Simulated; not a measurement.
# SrTiO3: symmetry broken, then relaxed

The task, for SrTiO3: break the symmetry and see whether a relaxation comes back and disturb the structure and relax it again.

Program: an electronic-structure code. Level of theory: DFT r2SCAN+U, scalar-relativistic, plane waves, PAW. These are calculated values, not measurements.

**Experimental background.**

From “Glass-like thermal conductivity in SrTiO3 thermoelectrics induced by A-site vacancies”, 2014, arxiv:1411.0410, for a ceramic of SrTiO3 at 300 K: lattice constant a 3.9052 ± 0.0001 Å.

The results are compared with them further down.

## Step 1: The structure to begin with

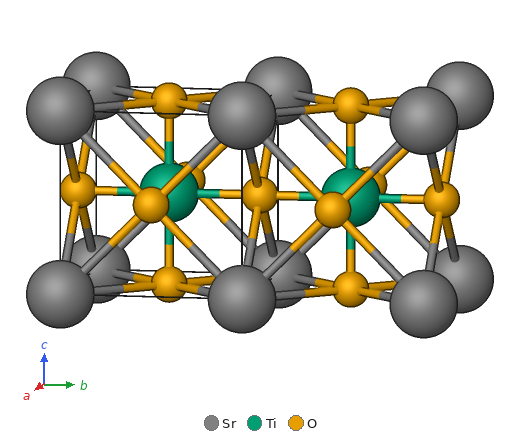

Start, viewed slightly off an axis; strontium grey, titanium teal, oxygen amber. 1×2×1 cells are drawn. Atoms on the faces are drawn again on the opposite ones.

Structure file:

```xyz
5
Lattice="3.9180 0.0000 0.0000 0.0000 3.9180 0.0000 0.0000 0.0000 3.9180" Properties=species:S:1:pos:R:3 pbc="T T T"
Sr    0.0000    0.0000    0.0000
Ti    1.9590    1.9590    1.9590
O     0.0000    1.9590    1.9590
O     1.9590    0.0000    1.9590
O     1.9590    1.9590    0.0000
```

This cell was relaxed beforehand with the same method: volume 12.03 Å³/atom, gap on the mesh 2.78 eV.

## Step 2: Zero of energy

Reference values: F = -7771.3395 eV; pressure 0.00 GPa; largest force 0.000 eV/Å; gap on the mesh 2.78 eV. It was computed beforehand with the settings of the runs below.

## Step 3: The disturbance

All atoms moved at random, sigma 0.25 Å a component. Displacements in the unstrained cell, with the mean shift removed:

```
atom  ux (Å)  uy (Å)  uz (Å)
 Sr1  -0.040  -0.072  -0.071
 Ti2   0.250  -0.001   0.077
  O3  -0.055   0.427   0.271
  O4   0.096  -0.273  -0.331
  O5  -0.251  -0.081   0.054
```

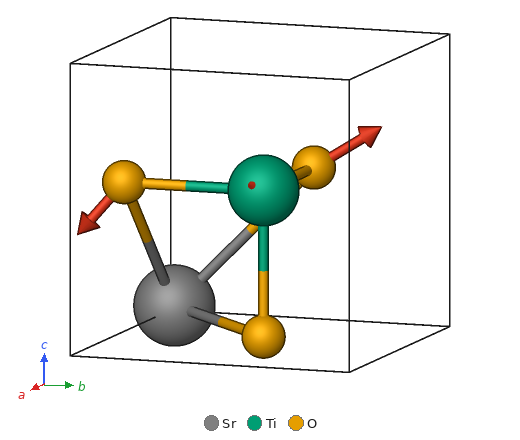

The displacements as arrows, enlarged. Each atom of the cell is drawn once.

## Step 4: Single point of the disturbed structure

input.yaml

```yaml
crystal:
  lattice:
    - [3.9180091028, 0.0, 0.0]
    - [0.0, 3.9180091028, 0.0]
    - [0.0, 0.0, 3.9180091028]
  atoms:
    - { symbol: Sr, position: [-0.0101891724, -0.0182503589, -0.0181519845] }
    - { symbol: Ti, position: [0.563741993, 0.4997104502, 0.5196054936] }
    - { symbol: O, position: [-0.0140409535, 0.6089276605, 0.5691023806] }
    - { symbol: O, position: [0.5245495164, -0.0696800178, 0.4155814169] }
    - { symbol: O, position: [0.4359386165, 0.479292266, 0.0138626933] }
basis:
  ecutwfc: 500
kpoints:
  mp_grid: { grid: [6, 6, 6] }
hamiltonian:
  xc: r2scan
  hubbard: { sites: [{ species: Ti, l: d, u_eff: 4.0 }] }
scf:
  occupations: { method: gaussian, width: 0.05 }
output:
  forces: true
  stress: true
  eigenvalues: true
```

The run is started by

```bash
$ dft run input.yaml --threads 1 --pin off --max-ram 2560MiB --backend cpu --events-out ev --progress --plain --runs-dir out
```

The program printed, shortened:

```text
Warning: RAYON_NUM_THREADS=1 ignored (pool sized by the plan → 1); use --threads N
Sr: projections on atomic orbitals take those of the free atom [Ar 3d10] 4s2 4p6 5s2, of charge +0.00 (hamiltonian.pseudopotentials.projection_atoms); the dataset's partial waves leave at most 2.8e-6 of an orbital's norm unspanned inside its sphere
Ti: projections on atomic orbitals take those of the free atom [Ne] 3s2 3p6 3d2 4s2, of charge +0.00 (hamiltonian.pseudopotentials.projection_atoms); the dataset's partial waves leave at most 4.1e-7 of an orbital's norm unspanned inside its sphere
O: projections on atomic orbitals take those of the free atom [He] 2s2 2p4, of charge +0.00 (hamiltonian.pseudopotentials.projection_atoms); the dataset's partial waves leave at most 1.9e-8 of an orbital's norm unspanned inside its sphere
[...]
Pseudopotentials: kind: paw
Pseudopotential: Sr, paw, valence charge 10, recommended cutoff 500 eV (meta_gga), Sr.paw
Pseudopotential: Ti, paw, valence charge 12, recommended cutoff 500 eV (meta_gga), Ti.paw
Pseudopotential: O, paw, valence charge 6, recommended cutoff 500 eV (meta_gga), O.paw
Functional definition: r2SCAN
[...]
Crystal: 5 atoms, lattice volume = 60.145 Å³
Basis set: ecut = 500 eV, 1551 PW (Γ), exchange–correlation on 120×120×120 points (64 copies of the dense FFT grid, shifted against one another)
Bands: 25, of which v1, the nominal top of the filled ones, is band 20 counted from 1 (19 counted from 0)
Symmetry: 1 space group operations
Space group: P1 (ITA 1), of the structure as read, at distance tolerance 3.9e-5 Å
k-points: 112 of 216 (time reversal used)
[...]
SCF iter   1: F=—  HF=-7769.002711 eV  |F-HF|=—  |Δ(HF+E_count)|=         —  Δρ=7.30e-2  dr2=3.80e0  dr2_τ=5.64e-1  ethr=3.10e-3  ⟨swp⟩=7.3  Hψ=15854  notcnv=0
[...]
SCF iter  10: F=-7768.850429 eV  HF=-7768.850429 eV  |F-HF|=3.49e-9  |Δ(HF+E_count)|=   1.23e-7  Δρ=6.43e-6  dr2=2.09e-8  dr2_τ=2.82e-9  ethr=2.50e-10  ⟨swp⟩=11.2  Hψ=14782  notcnv=0
[...]
SCF converged after 10 iterations
Free energy (F): -7768.850429 eV
[...]
E sigma→0 (E₀):  -7768.850429 eV
Fermi energy:    11.667415 eV
[...]
--- Forces (eV/Å), atoms counted from 1 ---
  atom   1  Sr     1.11384035     1.10013041     1.92268822
  atom   2  Ti    -3.94775377    -1.58896569    -0.45065425
  atom   3  O      2.30466175    -3.59799493    -1.33979723
  atom   4  O     -0.90903962     5.30795429     1.00537289
  atom   5  O      1.43826606    -1.22115844    -1.13762497
[...]
--- Stress (GPa, compression-positive) ---
       19.073897      -3.167728       5.012231
       -3.167727      18.946314       3.184140
        5.012230       3.184140       8.013621
  P = ⅓ Tr σ = 15.3446 GPa (153.446 kbar)
--- Band table (eV; the first three rows and the last of 112) ---
  k-point 0: bands = ["-49.5767", "-24.9587", "-24.8991", "-24.6502", "-23.8352", "-8.9477", "-7.9016", "-7.2810", "-5.2695", "-5.1538", "-4.9332", "6.0285", "6.5555", "6.5876", "7.4078", "7.5442", "8.0402", "8.4936", "9.0305", "9.2594", "13.7222", "13.8863", "14.5665", "14.9704", "15.1592"]
[...]
Occupation matrices written to <dir>
```

Wall time 92 s (1 thread of Intel Xeon at 2.50GHz (Skylake/Cascade Lake), shared host); peak memory 0.67 GiB.

## Step 5: Relaxation of the disturbed structure

Changes to input.yaml since step 4:

```diff
@@ -24 +24,5 @@
   eigenvalues: true
+relax:
+  adjacent_minimum: "off"
+  f_tol: 0.01
+  max_steps: 80
```

The run is started by

```bash
$ dft run input.yaml --threads 1 --pin off --max-ram 2560MiB --backend cpu --events-out ev --progress --plain --runs-dir out
```

The program printed, shortened:

```text
Warning: output.stress: scf.convergence.dr2_threshold = 1e-7 eV (the SCF's general default) is looser than the 5e-10 eV advised for a printed stress (1e-10 eV for each atom of the cell: 5). What an SCF threshold leaves in a stress goes as its square root, and in the free energy as the [...]
Warning: RAYON_NUM_THREADS=1 ignored (pool sized by the plan → 1); use --threads N
Sr: projections on atomic orbitals take those of the free atom [Ar 3d10] 4s2 4p6 5s2, of charge +0.00 (hamiltonian.pseudopotentials.projection_atoms); the dataset's partial waves leave at most 2.8e-6 of an orbital's norm unspanned inside its sphere
Ti: projections on atomic orbitals take those of the free atom [Ne] 3s2 3p6 3d2 4s2, of charge +0.00 (hamiltonian.pseudopotentials.projection_atoms); the dataset's partial waves leave at most 4.1e-7 of an orbital's norm unspanned inside its sphere
[...]
  atom   2  Ti    -0.00007951     0.00022115     0.00026083
  atom   3  O     -0.00004925    -0.00028592    -0.00033693
  atom   4  O     -0.00029862    -0.00026192    -0.00005712
  atom   5  O      0.00052885     0.00006895    -0.00021575
[...]
--- Stress (GPa, compression-positive) ---
       -0.002826      -0.000002      -0.000001
       -0.000002      -0.002804       0.000005
       -0.000001       0.000005      -0.002773
  P = ⅓ Tr σ = -0.0028 GPa (-0.028 kbar)
--- Band table (eV; the first three rows and the last of 112) ---
[... band rows left out ...]
[...]
Occupation matrices written to <dir>
--- Relaxed structure (6 steps of the walk, 6 accepted, 0 SCFs on fresh bases) ---
  F+E_penalty+E_count = -7771.33949896 eV   max|allowed force component| = 5.509e-4 eV/Å
  atoms:
    - { symbol: Sr, position: [1.7674004268481643e-5, -4.4105468667935466e-5, -5.800660345829061e-5] }
    - { symbol: Ti, position: [0.5000130783375448, 0.49996487282446367, 0.49995574513994706] }
    - { symbol: O, position: [-6.773474489359194e-6, 0.5000399430350543, 0.5000463563817761] }
    - { symbol: O, position: [0.5000166677301244, 2.3743136889574098e-5, 0.5000272701979344] }
    - { symbol: O, position: [0.4999593534025514, 0.5000155464722603, 2.8634783800590364e-5] }
```

Wall time 8.3 min (1 thread of Intel Xeon at 2.50GHz (Skylake/Cascade Lake), shared host); peak memory 0.71 GiB.

Step by step:

```
step  E - E(step 1) (eV/cell)  largest force component (eV/Å)
   1                   0.0000                          5.3079
   2                  -1.6972                          2.1546
   3                  -2.3457                          0.7987
   4                  -2.4890                          0.0146
   5                  -2.4890                          0.0145
   6                  -2.4891                          0.0006
```

Step 1 is the start.

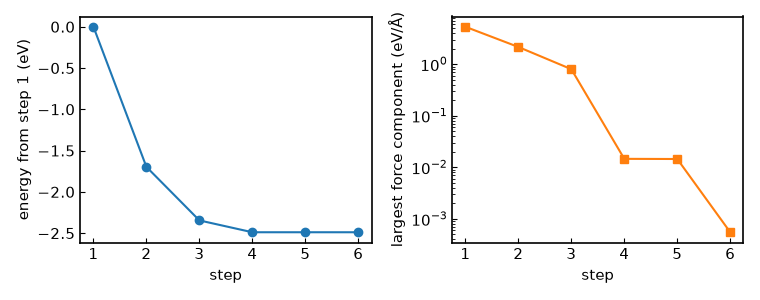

Energy and largest force along the relaxation.

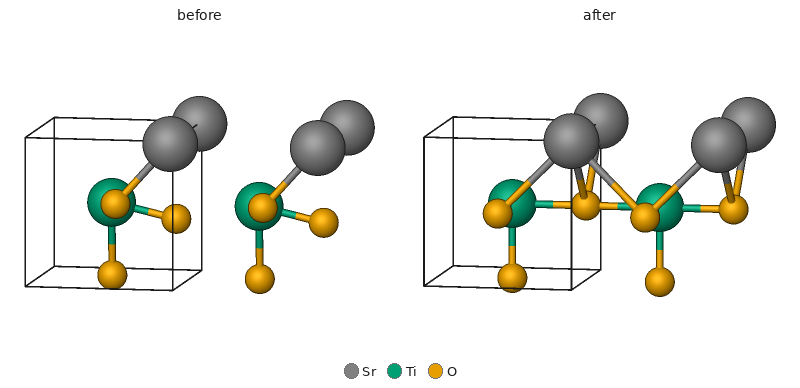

Before and after, at one scale.

## Step 6: Breaking the symmetry

Atom 5 moved 0.06 Å. Displacements in the unstrained cell, with the mean shift removed:

```
atom  ux (Å)  uy (Å)  uz (Å)
 Sr1  -0.002  -0.004  -0.011
 Ti2  -0.002  -0.004  -0.011
  O3  -0.002  -0.004  -0.011
  O4  -0.002  -0.004  -0.011
  O5   0.007   0.017   0.045
```

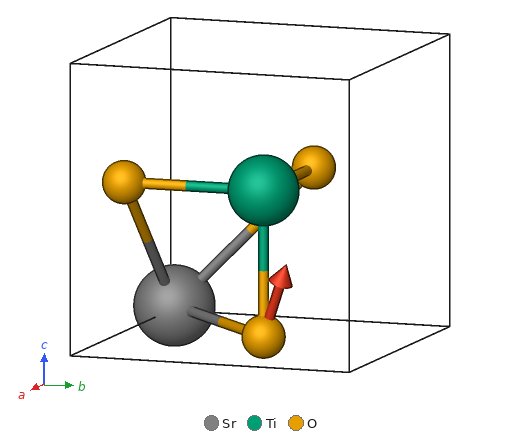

The displacements as arrows, enlarged. Each atom of the cell is drawn once.

## Step 7: Single point of the disturbed structure

input.yaml

```yaml
crystal:
  lattice:
    - [3.9180091028, 0.0, 0.0]
    - [0.0, 3.9180091028, 0.0]
    - [0.0, 0.0, 3.9180091028]
  atoms:
    - { symbol: Sr, position: [-0.0004326601, -0.0010569705, -0.0028418726] }
    - { symbol: Ti, position: [0.4995673399, 0.4989430295, 0.4971581274] }
    - { symbol: O, position: [-0.0004326601, 0.4989430295, 0.4971581274] }
    - { symbol: O, position: [0.4995673399, -0.0010569705, 0.4971581274] }
    - { symbol: O, position: [0.5017306402, 0.5042278821, 0.0113674905] }
basis:
  ecutwfc: 500
kpoints:
  mp_grid: { grid: [6, 6, 6] }
hamiltonian:
  xc: r2scan
  hubbard: { sites: [{ species: Ti, l: d, u_eff: 4.0 }] }
scf:
  occupations: { method: gaussian, width: 0.05 }
output:
  forces: true
  stress: true
  eigenvalues: true
```

The run is started by

```bash
$ dft run input.yaml --threads 1 --pin off --max-ram 2560MiB --backend cpu --events-out ev --progress --plain --runs-dir out
```

The program printed, shortened:

```text
Warning: RAYON_NUM_THREADS=1 ignored (pool sized by the plan → 1); use --threads N
Sr: projections on atomic orbitals take those of the free atom [Ar 3d10] 4s2 4p6 5s2, of charge +0.00 (hamiltonian.pseudopotentials.projection_atoms); the dataset's partial waves leave at most 2.8e-6 of an orbital's norm unspanned inside its sphere
Ti: projections on atomic orbitals take those of the free atom [Ne] 3s2 3p6 3d2 4s2, of charge +0.00 (hamiltonian.pseudopotentials.projection_atoms); the dataset's partial waves leave at most 4.1e-7 of an orbital's norm unspanned inside its sphere
O: projections on atomic orbitals take those of the free atom [He] 2s2 2p4, of charge +0.00 (hamiltonian.pseudopotentials.projection_atoms); the dataset's partial waves leave at most 1.9e-8 of an orbital's norm unspanned inside its sphere
[...]
Pseudopotentials: kind: paw
[...]
SCF iter   9: F=-7771.319087 eV  HF=-7771.319087 eV  |F-HF|=4.90e-9  |Δ(HF+E_count)|=   2.53e-8  Δρ=7.16e-6  dr2=2.40e-8  dr2_τ=2.27e-9  ethr=2.50e-10  ⟨swp⟩=11.4  Hψ=13201  notcnv=0
[...]
SCF converged after 9 iterations
Free energy (F): -7771.319087 eV
[...]
E sigma→0 (E₀):  -7771.319087 eV
Fermi energy:    11.097896 eV
[...]
--- Forces (eV/Å), atoms counted from 1 ---
  atom   1  Sr    -0.00337555    -0.00830949     0.07406808
  atom   2  Ti     0.00422859     0.01032134     0.03654856
  atom   3  O      0.04514148    -0.01906126     0.29493520
  atom   4  O     -0.00780764     0.11029553     0.29513231
  atom   5  O     -0.03820992    -0.09327669    -0.70064680
[...]
--- Stress (GPa, compression-positive) ---
        0.171742       0.000621       0.012076
        0.000621       0.172827       0.029537
        0.012076       0.029537       0.586759
  P = ⅓ Tr σ = 0.3104 GPa (3.104 kbar)
--- Band table (eV; the first three rows and the last of 112) ---
[... band rows left out ...]
[...]
Occupation matrices written to <dir>
```

Wall time 86 s (1 thread of Intel Xeon at 2.50GHz (Skylake/Cascade Lake), shared host); peak memory 0.68 GiB.

(Continued in part 2 of 2.)
